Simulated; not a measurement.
# Zn_Al (+1) in a 72-atom cell of AlN (P6_3mc)

How does the lattice of AlN (P6_3mc) respond to Zn_Al at charge +1, and which states lie at the filling edge? The model is a cell of 72 host atoms with 1 Al taken out and 1 Zn put in.

Method: plane-wave PAW DFT, r2SCAN; relaxation and single points of a defect supercell at fixed charge in a uniform background.

### 1. The structure

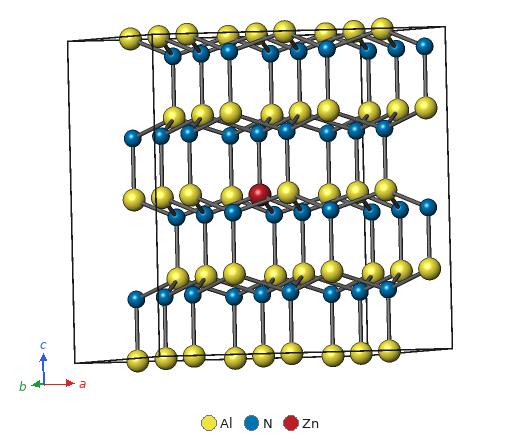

The cell as given, slightly off an axis (aluminium yellow, nitrogen blue, zinc red). Some periodic images of atoms are drawn too.

The cell holds 72 atoms: 35 Al, 36 N and 1 Zn. Cell: a = 9.320 Å, b = 9.320 Å, c = 9.956 Å, α = 90.0°, β = 90.0°, γ = 120.0°. It derives from AlN (space group P6_3mc). Nearest the centre at fractional (0.444, 0.556, 0.500): Zn34 at 0.00 Å, N11 at 1.89 Å, N43 at 1.89 Å, N35 at 1.89 Å, N40 at 1.90 Å, Al9 at 3.07 Å, Al13 at 3.07 Å, Al41 at 3.07 Å. The cell carries charge +1.

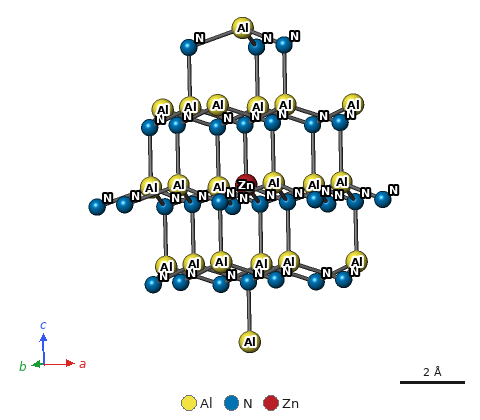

The atoms within 5 Å of the centre.

Structure file:

```xyz
72
Lattice="9.3196 0.0000 0.0000 -4.6598 8.0710 0.0000 0.0000 0.0000 9.9565" Properties=species:S:1:pos:R:3 pbc="T T T"
Al    1.5533    0.8968    2.4852
Al    0.0000    1.7936    4.9743
N     1.5533    0.8968    4.3848
N     0.0000    1.7936    1.8957
Al    1.5533    0.8968    7.4634
Al    0.0000    1.7936    9.9525
N     1.5533    0.8968    9.3631
N     0.0000    1.7936    6.8739
Al    0.0000    3.5871    2.4852
Al   -1.5533    4.4839    4.9743
N     0.0000    3.5871    4.3848
N    -1.5533    4.4839    1.8957
Al    0.0000    3.5871    7.4634
Al   -1.5533    4.4839    9.9525
N     0.0000    3.5871    9.3631
N    -1.5533    4.4839    6.8739
Al   -1.5533    6.2774    2.4852
Al   -3.1065    7.1742    4.9743
N    -1.5533    6.2774    4.3848
N    -3.1065    7.1742    1.8957
Al   -1.5533    6.2774    7.4634
Al   -3.1065    7.1742    9.9525
N    -1.5533    6.2774    9.3631
N    -3.1065    7.1742    6.8739
Al    4.6598    0.8968    2.4852
Al    3.1065    1.7936    4.9743
N     4.6598    0.8968    4.3848
N     3.1065    1.7936    1.8957
Al    4.6598    0.8968    7.4634
Al    3.1065    1.7936    9.9525
N     4.6598    0.8968    9.3631
N     3.1065    1.7936    6.8739
Al    3.1065    3.5871    2.4852
Zn    1.5533    4.4839    4.9743
N     3.1065    3.5871    4.3848
N     1.5533    4.4839    1.8957
Al    3.1065    3.5871    7.4634
Al    1.5533    4.4839    9.9525
N     3.1065    3.5871    9.3631
N     1.5533    4.4839    6.8739
Al    1.5533    6.2774    2.4852
Al    0.0000    7.1742    4.9743
N     1.5533    6.2774    4.3848
N     0.0000    7.1742    1.8957
Al    1.5533    6.2774    7.4634
Al    0.0000    7.1742    9.9525
N     1.5533    6.2774    9.3631
N     0.0000    7.1742    6.8739
Al    7.7663    0.8968    2.4852
Al    6.2130    1.7936    4.9743
N     7.7663    0.8968    4.3848
N     6.2130    1.7936    1.8957
Al    7.7663    0.8968    7.4634
Al    6.2130    1.7936    9.9525
N     7.7663    0.8968    9.3631
N     6.2130    1.7936    6.8739
Al    6.2130    3.5871    2.4852
Al    4.6598    4.4839    4.9743
N     6.2130    3.5871    4.3848
N     4.6598    4.4839    1.8957
Al    6.2130    3.5871    7.4634
Al    4.6598    4.4839    9.9525
N     6.2130    3.5871    9.3631
N     4.6598    4.4839    6.8739
Al    4.6598    6.2774    2.4852
Al    3.1065    7.1742    4.9743
N     4.6598    6.2774    4.3848
N     3.1065    7.1742    1.8957
Al    4.6598    6.2774    7.4634
Al    3.1065    7.1742    9.9525
N     4.6598    6.2774    9.3631
N     3.1065    7.1742    6.8739
```

Screening for the image-charge correction: ε∞ = (4.49, 4.49, 4.72), ε0 = (8.15, 8.15, 9.65), computed on the host (DFPT, PBEsol, on the r2SCAN cell), and a cell off the functional's own equilibrium shifts the ionic part.

The cell's shortest repeat is 9.3 Å.

Spin is on, and the cell's moment is fixed at 2 μB.

### 2. Relaxing the atoms, r2SCAN

Each atom starts 0.05 Å or so off its site in a random direction: a symmetric start keeps its symmetry, and would miss off-centre moves and Jahn–Teller distortions. Forces are taken at one point at (¼, ¼, ¼). The cell holds 1 electron fewer than the neutral one, with a uniform background that keeps it neutral on the whole. The moment is locked at 2 μB to get this spin state; other moments, where tried, are runs of their own.

qp1_M2.relax/input.yaml reads:

```yaml
crystal:
  lattice:
    - [3.10652185, 3.0e-08, 0.0]
    - [-1.55326095, 2.69032682, 0.0]
    - [0.0, 0.0, 4.97823886]
  atoms:
    - { symbol: Al, position: [0.66666667, 0.33333333, 0.49920333] }
    - { symbol: Al, position: [0.33333333, 0.66666667, 0.99920333] }
    - { symbol: "N", position: [0.66666667, 0.33333333, 0.88079667] }
    - { symbol: "N", position: [0.33333333, 0.66666667, 0.38079667] }
  supercell: [3, 3, 2]
  defects: [{ substitution: { at: 33, symbol: Zn } }]
total_charge: 1
basis:
  ecutwfc: 500
  xc_grid: 2
hamiltonian:
  xc: r2scan
  pseudopotentials: { kind: paw, paw: { folder: soft_1 } }
kpoints:
  mp_grid: { grid: [1, 1, 1], shift: [0.25, 0.25, 0.25] }
magnetization:
  spin_polarized: true
  initial_magnetization: 2
  spin_locking: { lock_magnetization: hard }
scf:
  occupations: { method: fixed }
  max_iter: 100
output:
  forces: true
  charged_corrections: { epsilon: [4.49, 4.49, 4.72], static_epsilon: [8.15, 8.15, 9.65] }
relax:
  f_tol: 0.02
  max_steps: 80
  random_displacement: { amplitude: 0.05, seed: 8900 }
checkpoint:
  write: "../qp1_M2.relax.run"
  compress: false
  write_wavefunctions: true
  write_every: 100000
```

Run with:

```bash
$ dft run input.yaml --threads 4 --pin off --max-ram 7536MiB --backend cpu --events-out ev --progress --plain --runs-dir out
```

Numbers of over 12 decimals in the logs are rounded to 6 here.

The program printed:

```text
[... repeated set-up lines and file paths are left out, and long positions are rounded to six places ...]
Warning: This run holds its total moment fixed (magnetization.spin_locking.lock_magnetization: hard) and mixes its density by anderson or broyden (scf.mixing.algorithm, typed or taken by auto). [...]
Engine: dft, aarch64-unknown-linux-gnu
Pseudopotentials: kind: paw
Pseudopotential: Al, paw, valence charge 3, recommended cutoff 500 eV (meta_gga), soft_1/Al.paw
Pseudopotential: N, paw, valence charge 5, recommended cutoff 500 eV (meta_gga), soft_1/N.paw
Pseudopotential: Zn, paw, valence charge 12, recommended cutoff 500 eV (meta_gga), soft_1/Zn.paw
Functional definition: r2SCAN
  parameter k0 = 0.174
  parameter k1 = 0.065
  parameter a1 = 4.9479
  exchange = r2scan_x(k0 = k0, k1 = k1, a1 = a1)
  correlation = r2scan_c
Crystal: 72 atoms, lattice volume = 748.907 Å³
Basis set: ecut = 500 eV, 18913 PW (Γ), exchange–correlation on 144×144×150 points (8 copies of the dense FFT grid, shifted against one another)
Bands: 221, of which v1, the nominal top of the filled ones, is band 148 counted from 1 (147 counted from 0)
Symmetry: 1 space group operations
k-points: 1
Non-local potential: Al, projectors of the file, l = 0: 2, l = 1: 2, l = 2: 1
Non-local potential: N, projectors of the file, l = 0: 2, l = 1: 2, l = 2: 1
Non-local potential: Zn, projectors of the file, l = 0: 2, l = 1: 2, l = 2: 3, l = 3: 1
PAW form: soft (Blöchl's): semilocal exchange-correlation on the pseudo side does not see the compensation charge
PAW frozen core: Al, regenerated for the run's functional (the file was generated under x = pbe(κ = 0.804, μ = 0.219515), c = pbe(β = 0.066725))
PAW frozen core: N, regenerated for the run's functional (the file was generated under x = pbe(κ = 0.804, μ = 0.219515), c = pbe(β = 0.066725))
PAW frozen core: Zn, regenerated for the run's functional (the file was generated under x = pbe(κ = 0.804, μ = 0.219515), c = pbe(β = 0.066725))
PAW one-centre angular grid: Al, 302 points (default); XC on 160 Gauss nodes
PAW one-centre angular grid: N, 302 points (default); XC on 160 Gauss nodes
PAW one-centre angular grid: Zn, 590 points (default); XC on 160 Gauss nodes
Initial density: superposition of atomic densities (chi_scale 0.1, normalization cell, long waves kept (reshape's long-wave potential 0.26 eV rms))
Starting moments: Σ|m| = 2 μB on 72 of 72 sites
Initial wavefunctions: pseudopotential atomic-orbital guess
Functional: x = r2scan, c = r2scan; τ floored in thin density (d = 2e-4 eV/Å³)
SCF iter   1: F=—  HF=-36249.565574 eV  |F-HF|=—  |Δ(HF+E_count)|=         —  Δρ=6.98e-2 (↑6.98e-2 ↓6.74e-2)  dr2=1.71e2  dr2_τ=4.74e0  dr2_m=1.03e-1  M=2.000 μB ∫|m|=2.001 μB  β_m=1.20  ethr=3.10e-3  ⟨swp⟩=5.0  Hψ=1428  notcnv=0  defer=132
preconditioner: auto → Resta (q_TF=auto, 2.337 Å⁻¹)  ε∞=3.4  [insulator: Δε(μ)=0.053 eV  Ē_g=15.227 eV  n_scr=162 (ndim 8)  ℏωp=23.3 eV  f_vac=0.000  ε∞_Penn≈3.4]
spin=Collinear: Resta preconditioning applied to the charge; magnetization (m = ρ↑ − ρ↓) channel mixes plain (no charge-response kernel on spin).
SCF iter   2: F=—  HF=-36215.326083 eV  |F-HF|=—  |Δ(HF+E_count)|=    3.42e1  Δρ=3.61e-2 (↑3.56e-2 ↓3.61e-2)  dr2=4.61e1  dr2_τ=3.90e-1  dr2_m=2.03e-1  M=2.000 μB ∫|m|=2.304 μB  β_m=1.20  ethr=3.10e-3  ⟨swp⟩=3.0  Hψ=770  notcnv=0  defer=140  κ⁻¹=1.0e0(r=1)
SCF iter   3: F=—  HF=-36210.575956 eV  |F-HF|=—  |Δ(HF+E_count)|=    4.75e0  Δρ=1.83e-2 (↑1.83e-2 ↓1.81e-2)  dr2=6.38e0  dr2_τ=7.79e-2  dr2_m=9.17e-2  M=2.000 μB ∫|m|=2.256 μB  β_m=1.20  ethr=3.10e-3  ⟨swp⟩=2.5  Hψ=760  notcnv=0  defer=138  κ⁻¹=9.3e-2(r=2)
SCF iter   4: F=—  HF=-36211.471773 eV  |F-HF|=—  |Δ(HF+E_count)|=   8.96e-1  Δρ=1.23e-2 (↑1.23e-2 ↓1.23e-2)  dr2=2.32e0  dr2_τ=3.40e-2  dr2_m=1.33e-2  M=2.000 μB ∫|m|=2.229 μB  β_m=1.20  ethr=2.15e-3  ⟨swp⟩=2.0  Hψ=463  notcnv=0  defer=141  κ⁻¹=1.0e-2(r=3)
SCF iter   5: F=—  HF=-36211.643556 eV  |F-HF|=—  |Δ(HF+E_count)|=   1.72e-1  Δρ=5.40e-3 (↑5.40e-3 ↓5.36e-3)  dr2=4.38e-1  dr2_τ=9.24e-3  dr2_m=7.65e-3  M=2.000 μB ∫|m|=2.236 μB  β_m=1.20  ethr=7.85e-4  ⟨swp⟩=2.0  Hψ=312  notcnv=0  defer=141  κ⁻¹=5.8e-3(r=4)
SCF iter   6: F=—  HF=-36211.726094 eV  |F-HF|=—  |Δ(HF+E_count)|=   8.25e-2  Δρ=2.00e-3 (↑1.42e-3 ↓2.00e-3)  dr2=7.28e-2  dr2_τ=1.35e-3  dr2_m=4.30e-3  M=2.000 μB ∫|m|=2.224 μB  β_m=1.20  ethr=1.48e-4  ⟨swp⟩=2.0  Hψ=687  notcnv=0  defer=141  κ⁻¹=6.2e-4(r=5)
SCF iter   7: F=—  HF=-36211.727628 eV  |F-HF|=—  |Δ(HF+E_count)|=   1.53e-3  Δρ=9.09e-4 (↑9.09e-4 ↓8.34e-4)  dr2=1.42e-2  dr2_τ=2.60e-4  dr2_m=2.34e-4  M=2.000 μB ∫|m|=2.220 μB  β_m=1.20  ethr=2.46e-5  ⟨swp⟩=2.5  Hψ=462  notcnv=0  defer=142  κ⁻¹=2.3e-4(r=6)
SCF iter   8: F=—  HF=-36211.728726 eV  |F-HF|=—  |Δ(HF+E_count)|=   1.10e-3  Δρ=6.05e-4 (↑5.02e-4 ↓6.05e-4)  dr2=5.41e-3  dr2_τ=9.38e-5  dr2_m=1.56e-4  M=2.000 μB ∫|m|=2.220 μB  β_m=1.20  ethr=4.80e-6  ⟨swp⟩=2.5  Hψ=565  notcnv=0  defer=142  κ⁻¹=1.4e-5(r=7)
SCF iter   9: F=—  HF=-36211.728066 eV  |F-HF|=—  |Δ(HF+E_count)|=   6.60e-4  Δρ=2.60e-4 (↑2.31e-4 ↓2.60e-4)  dr2=1.05e-3  dr2_τ=1.83e-5  dr2_m=2.54e-5  M=2.000 μB ∫|m|=2.220 μB  β_m=1.20  ethr=1.83e-6  ⟨swp⟩=2.0  Hψ=601  notcnv=0  defer=142  κ⁻¹=5.8e-6(r=8)
SCF iter  10: F=—  HF=-36211.728249 eV  |F-HF|=—  |Δ(HF+E_count)|=   1.83e-4  Δρ=1.18e-4 (↑1.07e-4 ↓1.18e-4)  dr2=3.15e-4  dr2_τ=2.68e-6  dr2_m=3.58e-6  M=2.000 μB ∫|m|=2.221 μB  β_m=1.20  ethr=3.54e-7  ⟨swp⟩=2.5  Hψ=578  notcnv=0  defer=142  κ⁻¹=8.0e-6(r=8)
SCF iter  11: F=—  HF=-36211.728352 eV  |F-HF|=—  |Δ(HF+E_count)|=   1.03e-4  Δρ=6.47e-5 (↑6.30e-5 ↓6.47e-5)  dr2=8.53e-5  dr2_τ=5.42e-7  dr2_m=1.81e-6  M=2.000 μB ∫|m|=2.220 μB  β_m=1.20  ethr=1.06e-7  ⟨swp⟩=2.0  Hψ=559  notcnv=0  defer=142  κ⁻¹=8.0e-6(r=8)
SCF iter  12: F=—  HF=-36211.728361 eV  |F-HF|=—  |Δ(HF+E_count)|=   8.53e-6  Δρ=4.10e-5 (↑4.10e-5 ↓3.73e-5)  dr2=3.45e-5  dr2_τ=1.89e-7  dr2_m=2.06e-7  M=2.000 μB ∫|m|=2.220 μB  β_m=1.20  ethr=2.88e-8  ⟨swp⟩=1.5  Hψ=453  notcnv=0  defer=142  κ⁻¹=9.3e-6(r=8)
SCF iter  13: F=—  HF=-36211.728364 eV  |F-HF|=—  |Δ(HF+E_count)|=   3.70e-6  Δρ=1.71e-5 (↑1.41e-5 ↓1.71e-5)  dr2=5.15e-6  dr2_τ=8.73e-8  dr2_m=4.08e-7  M=2.000 μB ∫|m|=2.220 μB  β_m=1.20  ethr=3.38e-9  ⟨swp⟩=2.5  Hψ=1276  notcnv=0  κ⁻¹=6.3e-6(r=8)
SCF iter  14: F=-36211.728363 eV  HF=-36211.728364 eV  |F-HF|=7.59e-7  |Δ(HF+E_count)|=   2.16e-7  Δρ=8.72e-6 (↑6.37e-6 ↓8.72e-6)  dr2=1.61e-6  dr2_τ=2.34e-8  dr2_m=7.61e-8  M=2.000 μB ∫|m|=2.220 μB  ethr=1.74e-9  ⟨swp⟩=3.0  Hψ=1006  notcnv=0
SCF 1 converged in 14 iterations: F = -36211.728363 eV  dr2 = 1.61e-6
[...]
relax step   7: F+E_penalty+E_count = -36213.89270190 eV  Δ(F+E_penalty+E_count) = -6.994e-3 eV  max|allowed force component| = 1.838e-2 eV/Å  Δτ_max = 0.0379 Å  (7 SCF iters, dr2 threshold 1.51e-5 eV, accepted)
iter 1 solved again at ethr=2.23e-9 eV; its pass at ethr=3.10e-3 eV (dr2=6.60e-6 eV) is discarded
SCF iter   1: F=—  HF=-36213.892701 eV  |F-HF|=—  |Δ(HF+E_count)|=         —  Δρ=1.52e-5 (↑1.48e-5 ↓1.52e-5)  dr2=6.60e-6  dr2_τ=4.11e-8  dr2_m=7.31e-8  M=2.000 μB ∫|m|=2.246 μB  β_m=1.20  ethr=2.23e-9  ⟨swp⟩=1.0  Hψ=1018  notcnv=0  defer=134
SCF iter   2: F=—  HF=-36213.892702 eV  |F-HF|=—  |Δ(HF+E_count)|=   9.22e-7  Δρ=1.14e-5 (↑1.12e-5 ↓1.14e-5)  dr2=4.00e-6  dr2_τ=1.76e-8  dr2_m=6.84e-9  M=2.000 μB ∫|m|=2.246 μB  β_m=1.20  ethr=2.23e-9  ⟨swp⟩=1.0  Hψ=310  notcnv=0  defer=134  κ⁻¹=1.0e0(r=1)
SCF iter   3: F=—  HF=-36213.892703 eV  |F-HF|=—  |Δ(HF+E_count)|=   1.05e-6  Δρ=5.62e-6 (↑2.94e-6 ↓5.62e-6)  dr2=4.01e-7  dr2_τ=1.44e-8  dr2_m=6.04e-8  M=2.000 μB ∫|m|=2.246 μB  β_m=1.20  ethr=1.35e-9  ⟨swp⟩=2.0  Hψ=563  notcnv=0  defer=134  κ⁻¹=3.3e-2(r=2)
SCF iter   4: F=—  HF=-36213.892703 eV  |F-HF|=—  |Δ(HF+E_count)|=   9.06e-8  Δρ=3.78e-6 (↑1.78e-6 ↓3.78e-6)  dr2=2.62e-7  dr2_τ=2.81e-9  dr2_m=1.64e-8  M=2.000 μB ∫|m|=2.246 μB  β_m=1.20  ethr=3.38e-11  ⟨swp⟩=4.0  Hψ=1046  notcnv=0  κ⁻¹=1.2e-2(r=3)
SCF iter   5: F=-36213.892703 eV  HF=-36213.892703 eV  |F-HF|=1.03e-8  |Δ(HF+E_count)|=   1.60e-8  Δρ=1.07e-6 (↑1.00e-6 ↓1.07e-6)  dr2=2.73e-8  dr2_τ=1.66e-10  dr2_m=7.02e-10  M=2.000 μB ∫|m|=2.246 μB  ethr=3.38e-11  ⟨swp⟩=2.0  Hψ=1181  notcnv=0
SCF 8 converged in 5 iterations: F = -36213.892703 eV  dr2 = 2.73e-8
relax step   8: F+E_penalty+E_count = -36213.89270320 eV  Δ(F+E_penalty+E_count) = -1.300e-6 eV  max|allowed force component| = 1.833e-2 eV/Å  Δτ_max = 0.0000 Å  (5 SCF iters, accepted)
NSCF: frozen V_eff on 1 k-points
the band table was solved once a step of the walk had ended and its energy, with any forces and stress, was formed, with the checks that follow a solve (2361 applications of the Hamiltonian). They found nothing against the state; [...]
iter 1 solved again at ethr=9.22e-12 eV; its pass at ethr=3.10e-3 eV (dr2=2.73e-8 eV) is discarded
SCF iter   1: F=—  HF=-36213.892703 eV  |F-HF|=—  |Δ(HF+E_count)|=         —  Δρ=1.07e-6 (↑1.00e-6 ↓1.07e-6)  dr2=2.73e-8  dr2_τ=1.66e-10  dr2_m=7.03e-10  M=2.000 μB ∫|m|=2.246 μB  β_m=1.20  ethr=9.22e-12  ⟨swp⟩=1.0  Hψ=1234  notcnv=0
SCF iter   2: F=-36213.892703 eV  HF=-36213.892703 eV  |F-HF|=7.02e-9  |Δ(HF+E_count)|=   8.26e-9  Δρ=7.38e-7 (↑7.35e-7 ↓7.38e-7)  dr2=1.43e-8  dr2_τ=9.00e-11  dr2_m=2.34e-11  M=2.000 μB ∫|m|=2.246 μB  ethr=9.22e-12  ⟨swp⟩=2.0  Hψ=746  notcnv=0
SCF 9 converged in 2 iterations: F = -36213.892703 eV  dr2 = 1.43e-8
NSCF: frozen V_eff on 1 k-points
the band table was solved once a step of the walk had ended and its energy, with any forces and stress, was formed, with the checks that follow a solve (1599 applications of the Hamiltonian). They found nothing against the state; [...]
SCF converged after 2 iterations
Stability not checked: this state was not tested for a lower state beside it, because the mixer in use, unlike msr1, does not test its closes by its own steps (another_mixer; see scf.mixing.algorithm and scf.lower_state_search)
Magnetization: 2.0000 μB (149.0000 up, 147.0000 down)
Absolute magnetization: 2.2545 μB (∫|ρ↑−ρ↓|, with the PAW one-centre terms)
Spin contamination: 0.0108 ħ² per cell (⟨S²⟩ above its minimum at these occupations)
Per-site moments (μB) at R_I (Å): [(-3.501930139138343e-5, 0.776830), (-0.000143118, 0.768753), (0.00949124, 0.772629), [... 69 left out ...]
Free energy (F): -36213.892703 eV
Harris-Foulkes:  -36213.892703 eV  (|F-HF|=7.02e-9)
Internal energy: -36213.892703 eV  (E = F + TS)
E sigma→0 (E₀):  -36213.892703 eV
Fermi energy:    6.726818 (↑ 6.697264, ↓ 6.726818) eV
--- Per-component energies (eV) ---
  E_band       = 422.229191
  E_kinetic    = 5780.615949
  E_local      = -10027.554901  (includes V_loc(G=0)·N_el)
  E_nonlocal   = 2386.043901
  E_hartree    = 3807.899923
  E_xc         = -3489.306480
  E_vxc        = -4246.815869  (∫ρ·V_xc dr)
  E_paw        = -23216.631450  (= ΣΔE_a)
  E_vpaw       = -1312.787344  (= ΣTr[D̂ρ^β])
  E_aug_tail   = 0.000501  (compensation charges beyond the density's cutoff)
  E_vtau       = 226.927383  (kinetic-family band-sum trace: ∫τ·v_τ [+ j·A + Jᵃ·Aᵃ] dr)
  E_ewald      = -11451.609412
  E_core_change = -3.350733  (= ΣΔE_core)
  E_smearing   = -0.000000  (= −TS)
  E_closure    = -0.000000  (closes the sum)
  E_deformation_potential = 17.222695  (in the stress; not in F)
  Σ components = -36213.892703   (vs F -36213.892703, Δ=0.00e0)
--- Forces (eV/Å), atoms counted from 1 ---
  atom   1  Al     0.00872875     0.00864435    -0.00872721
  atom   2  Al     0.00149875     0.00486901    -0.00091465
  [... 6 atoms left out ...]
  atom   9  Al    -0.00031524    -0.00063023    -0.00603767
  [... 1 atom left out ...]
  atom  11  N      0.01330943    -0.00543170     0.00813385
  [... 1 atom left out ...]
  atom  13  Al     0.00062254     0.00765895    -0.00337323
  [... 20 atoms left out ...]
  atom  34  Zn    -0.00548851     0.01757390     0.00169229
  atom  35  N      0.01482430    -0.01719112     0.00601949
  [... 1 atom left out ...]
  atom  37  Al    -0.01068805     0.00975347     0.00006704
  [... 2 atoms left out ...]
  atom  40  N      0.00279642    -0.01338528    -0.00674603
  atom  41  Al    -0.00177107    -0.00256103    -0.00437098
  [... 1 atom left out ...]
  atom  43  N     -0.00020039    -0.01155424    -0.00128639
  [... 1 atom left out ...]
  atom  45  Al    -0.00664309     0.00472304     0.00363015
  [... 27 atoms left out ...]
  max |Σ_I F_I| component: 8.78e-3 eV/Å
--- Charged-cell corrections in eV (Makov–Payne, q = +1.000 e, ε = [8.150, 8.150, 9.650]) ---
  F (periodic)     = -36213.892703  (uncorrected; the corrections below are reported, never added to it)
  E_corr1          = +0.262777  (monopole, q²α_M/2ε̄L, of the cell on which ε is isotropic)
  F Makov-Payne    = -36213.629926  (F + E_corr1; no measured alignment; for a localised charge, not one spread in a band: unchecked)
  no potential alignment in this run, which stands beside a crystal: run the host's input off dft write-host-input, and read the two finished runs by dft place-levels (neither reads a slab, a wire or a sheet, whose cell leaves a vacuum)
--- Band table (eV) ---
  k-point 0 ↑: bands = ["-8.7879", "-8.4732", "-8.4401", "-8.3424", [... 213 left out ...] "17.8261", "17.8757", "17.8974", "17.9343"]
  k-point 0 ↓: bands = ["-8.6853", "-8.3707", "-8.3559", "-8.2388", [... 213 left out ...] "17.8511", "17.9115", "17.9385", "17.9765"]
--- Relaxed structure (8 steps of the walk, 7 accepted, 0 SCFs on fresh bases) ---
  F+E_penalty+E_count = -36213.89270320 eV   max|allowed force component| = 1.833e-2 eV/Å
  atoms:
    - { symbol: Al, position: [0.221569, 0.110397, 0.249288] }
    - { symbol: Al, position: [0.107796, 0.218479, 0.500456] }
    [... 6 atoms left out ...]
    - { symbol: Al, position: [0.220817, 0.442510, 0.247697] }
    [... 1 atom left out ...]
    - { symbol: N, position: [0.209441, 0.436219, 0.438522] }
    [... 1 atom left out ...]
    - { symbol: Al, position: [0.216554, 0.441222, 0.750211] }
    [... 20 atoms left out ...]
    - { symbol: Zn, position: [0.439267, 0.559936, 0.494515] }
    - { symbol: N, position: [0.561096, 0.438859, 0.437080] }
    [... 1 atom left out ...]
    - { symbol: Al, position: [0.557793, 0.442094, 0.750578] }
    [... 2 atoms left out ...]
    - { symbol: N, position: [0.444366, 0.555945, 0.701714] }
    - { symbol: Al, position: [0.557185, 0.778834, 0.247742] }
    [... 1 atom left out ...]
    - { symbol: N, position: [0.563585, 0.790265, 0.438808] }
    [... 1 atom left out ...]
    - { symbol: Al, position: [0.558739, 0.783357, 0.750401] }
    [... 27 atoms left out ...]
```

The job ended after 4.7 min (4 threads of Arm Neoverse V1, shared host; peak memory 2.7 GiB).

(Part 1 of 2 ends here.)

[Logs are printed without paths, hosts, clocks, repeated set-up lines and the standing remarks that a program may print on its own settings, such as how far it seeks lower states.]

[Hosts, paths, dates, database ids (printed as entryN), source tags and the programs' standing remarks are cut or masked in the printed files.]

[A defect's name tells the site on which it was built; relaxed atoms can leave that site.]

[For some hosts the program warned that the k-mesh of the response run may be too coarse for force constants and the static dielectric constant; such warnings are not shown here.]
